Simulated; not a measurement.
## Bands by layer and vacuum level of bilayer T-TaS2

Aim: the bands that angle-resolved photoemission would see on bilayer T-TaS2, and the vacuum level. The plain 1×1 cell leaves out the charge-density wave that the real sheet forms.

Method: DFT, PBEsol, plane-wave PAW, default files, scalar-relativistic, in the first sound run; inputs show where later runs differ.

### Step 1. Set-up

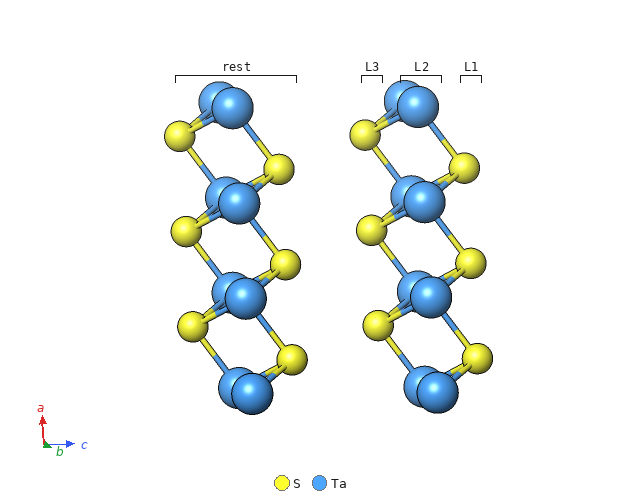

The cell as given, from the side, with the c axis across the page (sulfur yellow, tantalum blue). 3×1×1 cells are drawn. Some periodic images of atoms are drawn too.

The cell holds 6 atoms: 4 S and 2 Ta. Cell: a = 3.350 Å, b = 3.350 Å, c = 23.790 Å, α = 90.0°, β = 90.0°, γ = 120.0°. It derives from TaS2. How the cell was made: sheets cut from a layered crystal; 2 sheets. Regions: L1, 1 atom (1 S); L2, 1 atom (1 Ta); L3, 1 atom (1 S); rest, 3 atoms (2 S and 1 Ta). Vacuum lies along c.

Coordinates:

```cif
data_structure
_symmetry_space_group_name_H-M 'P 1'
_symmetry_Int_Tables_number 1
_cell_length_a 3.3500
_cell_length_b 3.3500
_cell_length_c 23.7900
_cell_angle_alpha 90.000
_cell_angle_beta 90.000
_cell_angle_gamma 120.000
_cell_volume 231.21
loop_
_atom_site_label
_atom_site_type_symbol
_atom_site_fract_x
_atom_site_fract_y
_atom_site_fract_z
_atom_site_occupancy
S1 S 0.33333 0.66667 0.68474 1
Ta2 Ta 0.00000 0.00000 0.62316 1
S3 S 0.66667 0.33333 0.56158 1
S4 S 0.33333 0.66667 0.43842 1
Ta5 Ta 0.00000 0.00000 0.37684 1
S6 S 0.66667 0.33333 0.31526 1
```

### Step 2. Relaxing the atoms

The cut or typed positions aren't at rest, and spectra shift with geometry, so the relaxation comes first. A dispersion term is on, which sets the spacing of the sheets.

Contents of input.yaml:

```yaml
crystal:
  lattice:
    - [3.35, 0.0, 0.0]
    - [-1.675, 2.901185103, 0.0]
    - [0.0, 0.0, 23.79]
  atoms:
    - { symbol: S, position: [0.333333333, 0.666666667, 0.684741488] }
    - { symbol: Ta, position: [0.0, 0.0, 0.623160992] }
    - { symbol: S, position: [0.666666667, 0.333333333, 0.561580496] }
    - { symbol: S, position: [0.333333333, 0.666666667, 0.438419504] }
    - { symbol: Ta, position: [0.0, 0.0, 0.376839008] }
    - { symbol: S, position: [0.666666667, 0.333333333, 0.315258512] }
kpoints:
  mp_grid: { grid: [6, 6, 1] }
scf:
  occupations: { method: fermi_dirac, width: 0.02 }
  n_extra_bands: 8
hamiltonian:
  xc: pbesol
  pseudopotentials: { kind: paw }
  dispersion: d3bj
output:
  forces: true
  write_potential: true
  volumetric_format: []
relax:
  f_tol: 0.03
  max_steps: 45
```

On the command line:

```sh
> dft run input.yaml --threads 4 --pin off --max-ram 10240MiB --backend cpu --events-out ev --progress --plain --runs-dir out
```

Numbers of over 12 decimals in the logs are rounded to 6 here.

Output:

```text
scf.n_extra_bands = 8 over 25 filled bands (N_el = 50.0): the run solves 33 bands
Engine: dft, aarch64-unknown-linux-gnu
Pseudopotentials: kind: paw
Pseudopotential: S, paw, valence charge 6, recommended cutoff 420 eV (normal), S.paw
Pseudopotential: Ta, paw, valence charge 13, recommended cutoff 420 eV (normal), Ta.paw
Functional definition: PBEsol
  exchange = pbesol_x
  correlation = pbesol_c
Crystal: 6 atoms, lattice volume = 231.214 Å³
Basis set: ecut = 420 eV, 4567 PW (Γ), exchange–correlation on 48×48×320 points (8 copies of the dense FFT grid, shifted against one another)
Bands: 33, of which v1, the nominal top of the filled ones, is band 25 counted from 1 (24 counted from 0)
Symmetry: 12 space group operations
Space group: P-3m1 (ITA 164), of the structure as read, at distance tolerance 6.1e-5 Å
k-points: 7 of 36
Non-local potential: S, projectors of the file, l = 0: 2, l = 1: 2, l = 2: 2
Non-local potential: Ta, projectors of the file, l = 0: 3, l = 1: 2, l = 2: 2, l = 3: 1
PAW form: soft (Blöchl's): semilocal exchange-correlation on the pseudo side does not see the compensation charge
PAW frozen core: S, regenerated for the run's functional, and the local potential with it (the file was generated under x = pbe(κ = 0.804, μ = 0.219515), c = pbe(β = 0.066725))
PAW frozen core: Ta, regenerated for the run's functional, and the local potential with it (the file was generated under x = pbe(κ = 0.804, μ = 0.219515), c = pbe(β = 0.066725))
PAW one-centre angular grid: S, 110 points (default); XC on 64 Gauss nodes
PAW one-centre angular grid: Ta, 590 points (default); XC on 64 Gauss nodes
Initial density: superposition of atomic densities (neutral atoms: chi_scale 0, normalization atom), corrected by the library's trained network
Initial wavefunctions: pseudopotential atomic-orbital guess
Functional: x = pbesol(κ = 0.804, μ = 0.123457), c = pbesol(β = 0.046)
SCF iter   1: F=—  HF=-23160.762739 eV  |F-HF|=—  |Δ(HF+E_count)|=         —  Δρ=5.89e-3  dr2=1.70e-1  ethr=1.77e-3  ⟨swp⟩=9.1  Hψ=1281  notcnv=0
preconditioner: auto → LDOS  [insulator: Δε(μ)=0.128 eV  Ē_g=8.611 eV  σ=0.020 eV  W_gap=0.82  n_scr=16 (ndim 8)  ℏωp=14.2 eV  f_vac=0.494  D(μ)=4.84/eV (n_scr^D=14)  ε∞_Penn≈3.7  β→1.0]
SCF iter   2: F=—  HF=-23160.731005 eV  |F-HF|=—  |Δ(HF+E_count)|=   3.17e-2  Δρ=2.22e-3  dr2=1.40e-2  ethr=3.41e-4  ⟨swp⟩=2.0  Hψ=415  notcnv=0  defer=16
SCF iter   3: F=—  HF=-23160.729659 eV  |F-HF|=—  |Δ(HF+E_count)|=   1.35e-3  Δρ=1.02e-3  dr2=3.65e-3  ethr=2.79e-5  ⟨swp⟩=2.3  Hψ=369  notcnv=0  defer=16
SCF iter   4: F=—  HF=-23160.728904 eV  |F-HF|=—  |Δ(HF+E_count)|=   7.55e-4  Δρ=2.82e-4  dr2=4.35e-4  ethr=7.29e-6  ⟨swp⟩=2.0  Hψ=349  notcnv=0  defer=16
iter 5 did not close the SCF: its close was put off for the readings that it lacked (scf_convergence_deferred on its scf_iter line)
SCF iter   5: F=-23160.728838 eV  HF=-23160.728842 eV  |F-HF|=3.73e-6  |Δ(HF+E_count)|=   6.24e-5  Δρ=6.75e-5  dr2=1.63e-5  ethr=8.70e-7  ⟨swp⟩=2.1  Hψ=330  notcnv=0  defer=16
SCF iter   6: F=-23160.728845 eV  HF=-23160.728846 eV  |F-HF|=1.22e-6  |Δ(HF+E_count)|=   4.60e-6  Δρ=1.53e-5  dr2=2.09e-6  ethr=3.26e-8  ⟨swp⟩=10.9  Hψ=2128  notcnv=0
SCF 1 converged in 6 iterations: F = -23160.728845 eV  dr2 = 2.09e-6
  greatest PAW one-centre occupation: 1.000 electrons in one spin orbital (limit 2), on the Ta atom at site 4 (counted from 0), in its partial waves of l = 0
relax step   1: F+E_penalty+E_count = -23160.72884514 eV  Δ(F+E_penalty+E_count) = +0.000e0 eV  max|allowed force component| = 8.446e-1 eV/Å  Δτ_max = 0.0000 Å  (6 SCF iters, dr2 threshold 2.25e-5 eV, accepted)
Initial density: handed on by an earlier stage of this run
Initial wavefunctions: those handed on with the density
iter 1 solved again at ethr=5.60e-4 eV; its pass at ethr=3.10e-3 eV (dr2=2.80e-1 eV) is discarded
SCF iter   1: F=—  HF=-23160.897936 eV  |F-HF|=—  |Δ(HF+E_count)|=         —  Δρ=9.43e-3  dr2=2.64e-1  ethr=5.60e-4  ⟨swp⟩=1.3  Hψ=1116  notcnv=0  defer=11
preconditioner: auto → LDOS  [insulator: Δε(μ)=0.181 eV  Ē_g=8.538 eV  σ=0.020 eV  W_gap=0.65  n_scr=16 (ndim 8)  ℏωp=14.2 eV  f_vac=0.501  D(μ)=11.10/eV (n_scr^D=112)  ε∞_Penn≈3.8  β→1.0]
SCF iter   2: F=—  HF=-23160.855023 eV  |F-HF|=—  |Δ(HF+E_count)|=   4.29e-2  Δρ=3.16e-3  dr2=6.24e-2  ethr=5.27e-4  ⟨swp⟩=2.1  Hψ=346  notcnv=0  defer=11
SCF iter   3: F=—  HF=-23160.851131 eV  |F-HF|=—  |Δ(HF+E_count)|=   3.89e-3  Δρ=1.96e-3  dr2=3.19e-2  ethr=1.25e-4  ⟨swp⟩=2.6  Hψ=378  notcnv=0  defer=16
SCF iter   4: F=—  HF=-23160.847410 eV  |F-HF|=—  |Δ(HF+E_count)|=   3.72e-3  Δρ=1.03e-3  dr2=8.42e-3  ethr=6.39e-5  ⟨swp⟩=2.1  Hψ=342  notcnv=0  defer=16
SCF iter   5: F=—  HF=-23160.845898 eV  |F-HF|=—  |Δ(HF+E_count)|=   1.51e-3  Δρ=2.74e-4  dr2=4.59e-4  ethr=1.68e-5  ⟨swp⟩=2.0  Hψ=339  notcnv=0  defer=16
SCF iter   6: F=—  HF=-23160.845954 eV  |F-HF|=—  |Δ(HF+E_count)|=   5.69e-5  Δρ=9.43e-5  dr2=6.95e-5  ethr=9.19e-7  ⟨swp⟩=2.0  Hψ=325  notcnv=0  defer=16
SCF iter   7: F=-23160.845934 eV  HF=-23160.845959 eV  |F-HF|=2.48e-5  |Δ(HF+E_count)|=   4.70e-6  Δρ=3.62e-5  dr2=2.76e-5  ethr=8.92e-8  ⟨swp⟩=13.0  Hψ=2153  notcnv=0
SCF 2 converged in 7 iterations: F = -23160.845934 eV  dr2 = 2.76e-5
  Residual-converged pass: ⟨swp⟩=1.0  Hψ=259  notcnv=0  max |occ|·‖R‖ = 6.7e-9 eV (tolerance 1.0e-8 eV)  dr2=2.76e-5  dr2_onsite=5.80e-8  max |Δocc| = 9.7e-11
relax step   2: F+E_penalty+E_count = -23160.84593426 eV  Δ(F+E_penalty+E_count) = -1.171e-1 eV  max|allowed force component| = 2.966e-1 eV/Å  Δτ_max = 0.1925 Å  (7 SCF iters, dr2 threshold 4.46e-5 eV, accepted)
SCF iter   1: F=—  HF=-23160.881190 eV  |F-HF|=—  |Δ(HF+E_count)|=         —  Δρ=6.57e-3  dr2=1.08e-1  ethr=2.72e-3  ⟨swp⟩=5.1  Hψ=684  notcnv=0  defer=16
preconditioner: auto → LDOS  [metal: Δε(μ)=0.052 eV  Ē_g=8.554 eV  σ=0.020 eV  W_gap=0.46  n_scr=16 (ndim 8)  ℏωp=14.2 eV  f_vac=0.511  D(μ)=10.15/eV (n_scr^D=98)  β→1.0]
SCF iter   2: F=—  HF=-23160.859895 eV  |F-HF|=—  |Δ(HF+E_count)|=   2.13e-2  Δρ=1.83e-3  dr2=1.98e-2  ethr=2.15e-4  ⟨swp⟩=3.0  Hψ=514  notcnv=0  defer=16
SCF iter   3: F=—  HF=-23160.857739 eV  |F-HF|=—  |Δ(HF+E_count)|=   2.16e-3  Δρ=1.05e-3  dr2=1.06e-2  ethr=3.96e-5  ⟨swp⟩=3.1  Hψ=446  notcnv=0  defer=16
SCF iter   4: F=—  HF=-23160.856703 eV  |F-HF|=—  |Δ(HF+E_count)|=   1.04e-3  Δρ=4.96e-4  dr2=4.30e-3  ethr=2.11e-5  ⟨swp⟩=2.1  Hψ=311  notcnv=0  defer=16
SCF iter   5: F=—  HF=-23160.856145 eV  |F-HF|=—  |Δ(HF+E_count)|=   5.58e-4  Δρ=1.91e-4  dr2=5.14e-4  ethr=8.60e-6  ⟨swp⟩=1.7  Hψ=233  notcnv=0  defer=16
SCF iter   6: F=—  HF=-23160.856117 eV  |F-HF|=—  |Δ(HF+E_count)|=   2.80e-5  Δρ=5.31e-5  dr2=1.03e-5  ethr=1.03e-6  ⟨swp⟩=2.1  Hψ=308  notcnv=0  defer=16
SCF iter   7: F=-23160.856121 eV  HF=-23160.856122 eV  |F-HF|=1.44e-6  |Δ(HF+E_count)|=   5.01e-6  Δρ=1.58e-5  dr2=2.68e-6  ethr=1.10e-8  ⟨swp⟩=12.9  Hψ=2025  notcnv=0
SCF 3 converged in 7 iterations: F = -23160.856121 eV  dr2 = 2.68e-6
relax step   3: F+E_penalty+E_count = -23160.85612059 eV  Δ(F+E_penalty+E_count) = -1.019e-2 eV  max|allowed force component| = 5.132e-2 eV/Å  Δτ_max = 0.1184 Å  (7 SCF iters, dr2 threshold 5.50e-6 eV, accepted)
SCF iter   1: F=—  HF=-23160.864989 eV  |F-HF|=—  |Δ(HF+E_count)|=         —  Δρ=2.79e-3  dr2=1.79e-2  ethr=3.76e-4  ⟨swp⟩=4.1  Hψ=589  notcnv=0  defer=16
preconditioner: auto → LDOS  [insulator: Δε(μ)=0.085 eV  Ē_g=8.556 eV  σ=0.020 eV  W_gap=0.57  n_scr=16 (ndim 8)  ℏωp=14.2 eV  f_vac=0.504  D(μ)=10.78/eV (n_scr^D=110)  ε∞_Penn≈3.8  β→1.0]
SCF iter   2: F=—  HF=-23160.861093 eV  |F-HF|=—  |Δ(HF+E_count)|=   3.90e-3  Δρ=7.15e-4  dr2=4.16e-3  ethr=3.57e-5  ⟨swp⟩=2.3  Hψ=446  notcnv=0  defer=16
SCF iter   3: F=—  HF=-23160.860976 eV  |F-HF|=—  |Δ(HF+E_count)|=   1.18e-4  Δρ=4.16e-4  dr2=1.85e-3  ethr=8.32e-6  ⟨swp⟩=2.1  Hψ=378  notcnv=0  defer=16
SCF iter   4: F=—  HF=-23160.860853 eV  |F-HF|=—  |Δ(HF+E_count)|=   1.23e-4  Δρ=2.02e-4  dr2=7.42e-4  ethr=3.70e-6  ⟨swp⟩=2.4  Hψ=347  notcnv=0  defer=16
SCF iter   5: F=—  HF=-23160.860747 eV  |F-HF|=—  |Δ(HF+E_count)|=   1.06e-4  Δρ=8.66e-5  dr2=5.75e-5  ethr=1.48e-6  ⟨swp⟩=2.6  Hψ=297  notcnv=0  defer=16
SCF iter   6: F=—  HF=-23160.860553 eV  |F-HF|=—  |Δ(HF+E_count)|=   1.94e-4  Δρ=2.79e-5  dr2=3.58e-6  ethr=1.15e-7  ⟨swp⟩=2.0  Hψ=285  notcnv=0  defer=16
SCF iter   7: F=—  HF=-23160.860553 eV  |F-HF|=—  |Δ(HF+E_count)|=   7.70e-7  Δρ=9.93e-6  dr2=9.31e-7  ethr=7.16e-9  ⟨swp⟩=2.0  Hψ=330  notcnv=0  defer=16
SCF iter   8: F=—  HF=-23160.860554 eV  |F-HF|=—  |Δ(HF+E_count)|=   1.75e-7  Δρ=5.32e-6  dr2=1.35e-7  ethr=1.86e-9  ⟨swp⟩=2.4  Hψ=305  notcnv=0  defer=16
SCF iter   9: F=-23160.860554 eV  HF=-23160.860554 eV  |F-HF|=2.90e-9  |Δ(HF+E_count)|=   1.53e-8  Δρ=2.44e-6  dr2=4.16e-8  ethr=2.00e-10  ⟨swp⟩=10.4  Hψ=1643  notcnv=0
SCF 4 converged in 9 iterations: F = -23160.860554 eV  dr2 = 4.16e-8
relax step   4: F+E_penalty+E_count = -23160.86055360 eV  Δ(F+E_penalty+E_count) = -4.433e-3 eV  max|allowed force component| = 7.477e-3 eV/Å  Δτ_max = 0.0438 Å  (9 SCF iters, accepted)
NSCF: frozen V_eff on 7 k-points
the band table was solved once a step of the walk had ended and its energy, with any forces and stress, was formed, with the checks that follow a solve (1352 applications of the Hamiltonian). They found nothing against the state; the energy, forces and stress were not computed again (output.eigenvalues in the input reference)
WARN: The input density's exchange-correlation potential varies sharply where the density is thin. Do not read a vacuum level from v_tot or v_xc, or from such a field of the output density. On a cell that repeats whose density bears no net charge and no dipole along the vacuum's axis use v_es (v_loc + v_h of the components); under efield.dipole_correction with no amplitude use v_es + v_field, which holds any external [...]
SCF converged after 9 iterations
Free energy (F): -23160.860554 eV
Harris-Foulkes:  -23160.860554 eV  (|F-HF|=2.90e-9)
Internal energy: -23160.848131 eV  (E = F + TS)
E sigma→0 (E₀):  -23160.854342 eV
Entropy (-TS):   -0.012423 eV (-2.070 meV/atom)
Fermi energy:    2.626747 eV
--- Per-component energies (eV) ---
  E_band       = -770.719728
  E_kinetic    = 1161.121879
  E_local      = -31755.537360  (includes V_loc(G=0)·N_el)
  E_nonlocal   = 148.625082
  E_hartree    = 15342.246875
  E_xc         = -819.838230
  E_vxc        = -758.848511  (∫ρ·V_xc dr)
  E_paw        = -18881.826938  (= ΣΔE_a)
  E_vpaw       = -250.564688  (= ΣTr[D̂ρ^β])
  E_aug_tail   = 0.000272  (compensation charges beyond the density's cutoff)
  E_ewald      = 11645.559170
  E_disp       = -1.873970  (pairwise vdW)
  E_core_change = 0.675090  (= ΣΔE_core)
  E_smearing   = -0.012423  (= −TS)
  E_closure    = 0.000000  (closes the sum)
  Σ components = -23160.860554   (vs F -23160.860554, Δ=0.00e0)
--- Forces (eV/Å), atoms counted from 1 ---
  atom   1  S      0.00000000     0.00000000     0.00747697
  atom   2  Ta     0.00000000     0.00000000    -0.00525736
  atom   3  S     -0.00000000    -0.00000000     0.00620496
  atom   4  S     -0.00000000     0.00000000    -0.00620496
  atom   5  Ta     0.00000000    -0.00000000     0.00525736
  atom   6  S     -0.00000000    -0.00000000    -0.00747697
  max |Σ_I F_I| component: 4.70e-18 eV/Å
--- Band table (eV; the first three rows and the last of 7) ---
  k-point 0: bands = [... 21 lower, 1.7695, 1.9580, 1.9580, 2.7000, 2.7000, 2.7364, 2.7364, 2.9257, ... 4 higher]
  k-point 1: bands = [... 21 lower, 0.7980, 1.0067, 1.0954, 2.4620, 2.5945, 3.7083, 3.7621, 3.8172, ... 4 higher]
  k-point 2: bands = [... 21 lower, 0.4063, 0.5022, 0.6770, 1.6754, 1.9248, 4.5975, 4.6209, 4.7184, ... 4 higher]
  k-point 6: bands = [... 21 lower, -0.8687, -0.8687, -0.5562, 3.9614, 4.0204, 4.0489, 4.0489, 4.5689, ... 4 higher]
--- Relaxed structure (4 steps of the walk, 4 accepted, 0 SCFs on fresh bases) ---
  F+E_penalty+E_count = -23160.86055360 eV   max|allowed force component| = 7.477e-3 eV/Å
  atoms:
    - { symbol: S, position: [0.333333, 0.666667, 0.679534] }
    - { symbol: Ta, position: [0, 0, 0.615759] }
    - { symbol: S, position: [0.666667, 0.333333, 0.552056] }
    - { symbol: S, position: [0.333333, 0.666667, 0.447944] }
    - { symbol: Ta, position: [0, 0, 0.384241] }
    - { symbol: S, position: [0.666667, 0.333333, 0.320466] }
```

Elapsed: 3.6 s, on 4 threads of Arm Neoverse V2, shared host; peak memory 0.57 GiB; 13 s of CPU time.

The steps of the relaxation:

```tsv
step	energy less that of the first step (eV)	largest force component (eV/Å)
1	0.0000	0.8446
2	-0.1171	0.2966
3	-0.1273	0.0513
4	-0.1317	0.0075
```

Forces are held to the 12 operations that the run works with; a distortion that breaks them can't arise in this run.

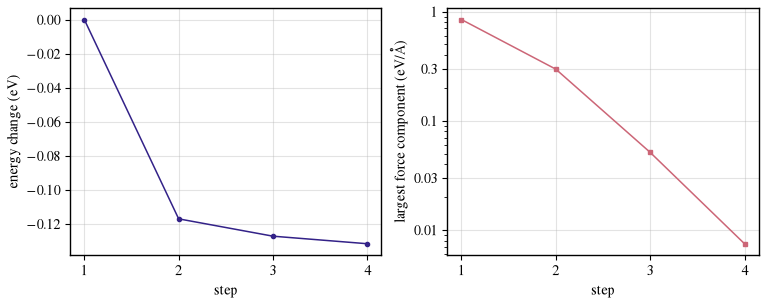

Energy and largest force along the relaxation.

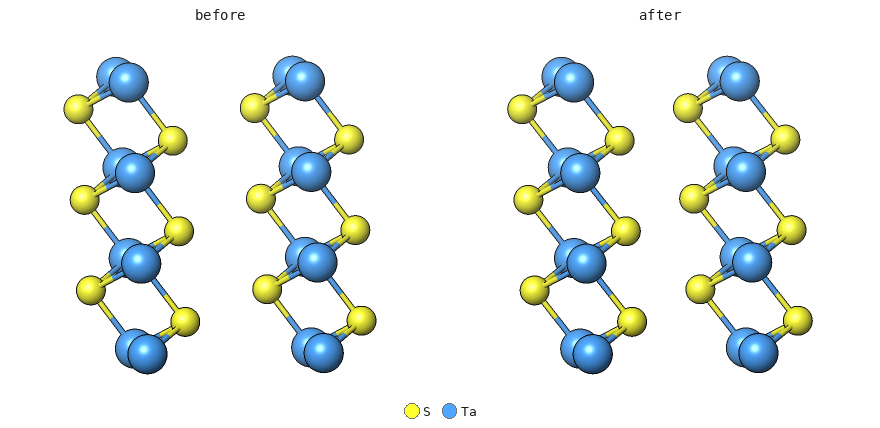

The structure before and after the relaxation, drawn at the same scale.

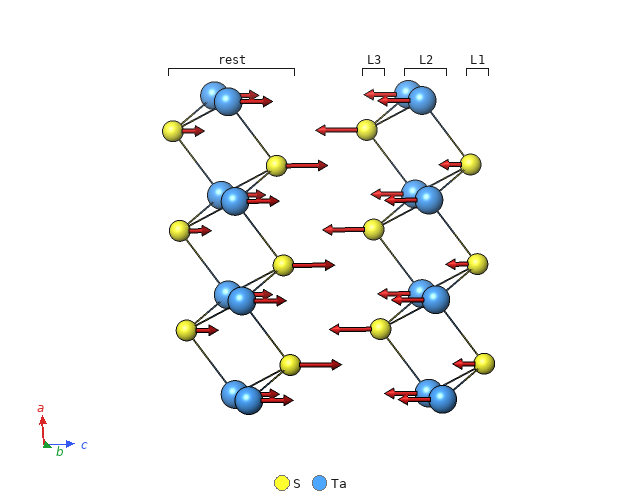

Displacements in the relaxation, exaggerated; the longest in the cell stands for 0.23 Å. 3×1×1 cells are drawn. Some periodic images of atoms are drawn too.

The atoms that moved most (Å):

```tsv
atom	dx	dy	dz	length
S4	0.000	0.000	0.227	0.227
S3	0.000	0.000	-0.227	0.227
Ta5	0.000	0.000	0.176	0.176
Ta2	0.000	0.000	-0.176	0.176
S1	0.000	0.000	-0.124	0.124
S6	0.000	0.000	0.124	0.124
```

The relaxed structure:

```xyz
6
Lattice="3.3500 0.0000 0.0000 -1.6750 2.9012 0.0000 0.0000 0.0000 23.7900" Properties=species:S:1:pos:R:3
S     0.0000    1.9341   16.1661
Ta    0.0000    0.0000   14.6489
S     1.6750    0.9671   13.1334
S     0.0000    1.9341   10.6566
Ta    0.0000    0.0000    9.1411
S     1.6750    0.9671    7.6239
```

Numbers from this step:

* free energy: -23160.8606 eV
* energy at zero smearing: -23160.8543 eV
* smearing term TS: 0.01242 eV
* Fermi energy: 2.627 eV
* symmetry operations: 12
* work function, upper face: 5.121 eV
* work function, lower face: 5.121 eV

The relaxation ends 22 meV an atom lower, with a largest force component of 0.0075 eV/Å.

(Continued in part 2 of 3.)

[Logs are printed without paths, hosts, clocks, repeated set-up lines and the standing remarks that a program may print on its own settings, such as how far it seeks lower states.]

[Hosts, paths, dates, database ids (printed as entryN), source tags and the programs' standing remarks are cut or masked in the printed files.]

[Maps of the electrostatic potential energy from the program leave out the sawtooth potential of an applied field or a dipole correction, so their vacuum need not be flat; work functions include it.]
